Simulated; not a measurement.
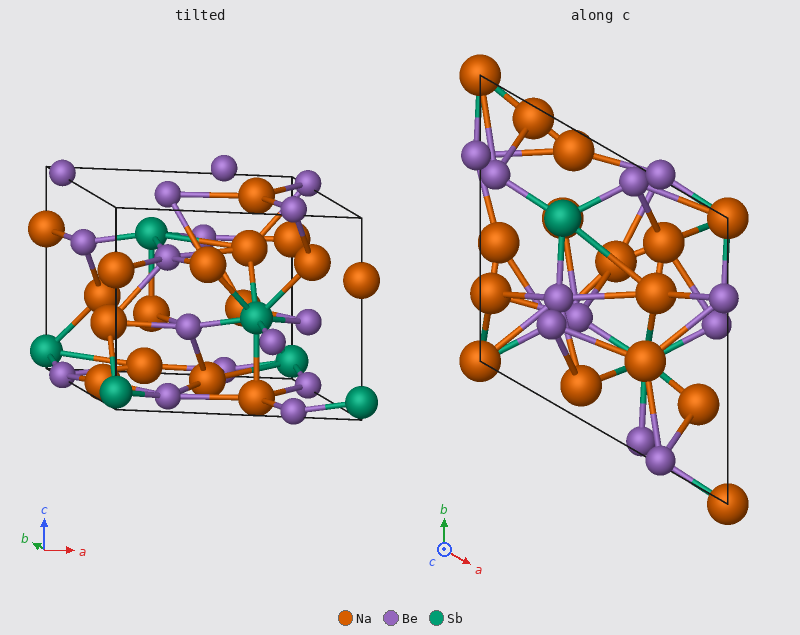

The image is a ball-and-stick drawing of a crystal, viewed slightly off an axis and along the c axis. Lines trace the edges of the conventional unit cell. Cell: a = 8.94 Å, b = 8.94 Å, c = 7.24 Å, α = 90.00°, β = 90.00°, γ = 120.00°.

The model was built from a structure type filled with these elements by a generator (whether the compound takes this form wasn't checked). Earlier steps of the study, as a rule a relaxation of our own, may have changed the cell and positions, so they can lie some per cent off the listed ones. It was the input of a calculation with the program.

Q: Describe the arrangement of the atoms.

A: It has the composition Na$_{4}$Be$_{3}$Sb. Its lattice is rhombohedral (trigonal R), its space group R3 (No. 146). Cell content 12 Na, 9 Be, 3 Sb; Z = 3.

Level of theory and settings: unnamed code, DFT PBE, scalar-relativistic, plane waves, PAW, wavefunction cutoff 420 eV, k-points about 0.20 Å⁻¹ apart, Gaussian smearing of 0.1 eV, no spin polarisation.

Q: What does the calculation say: metal or gapped?

A: A metal: bands cross the Fermi level.

Q: List the Bader charges.

A: Na +0.69 e; Be -0.23 e; Sb -2.10 e.

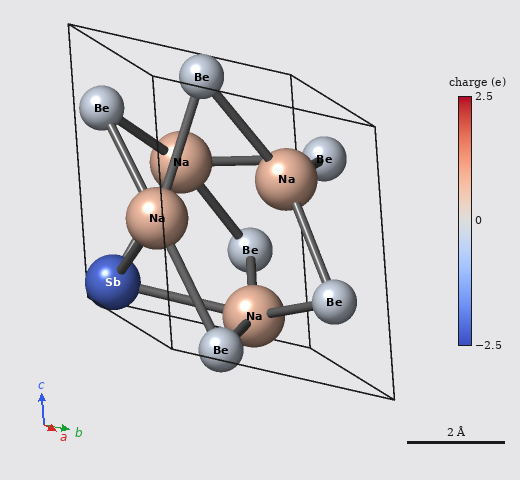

The atoms coloured by those charges. The run's cell of 8 atoms is drawn, so axes and origin can differ from the first picture.

Q: Is the structure in equilibrium?

A: Yes. The largest force is 0.01 eV/Å. The pressure is 0.0 GPa, close to zero.

Run time: the PBE single point behind this (8 atoms in its input) needed 3.3 min (wall time) on one thread of Intel Xeon at 2.8 GHz (Skylake/Cascade Lake), with a peak memory of 0.77 GiB. Command: `dft run input.yaml --threads 1 --pin off --max-ram 2560MiB --backend cpu --events-out ev --progress --plain --runs-dir out`. The host was shared with other jobs. The program was a development build.
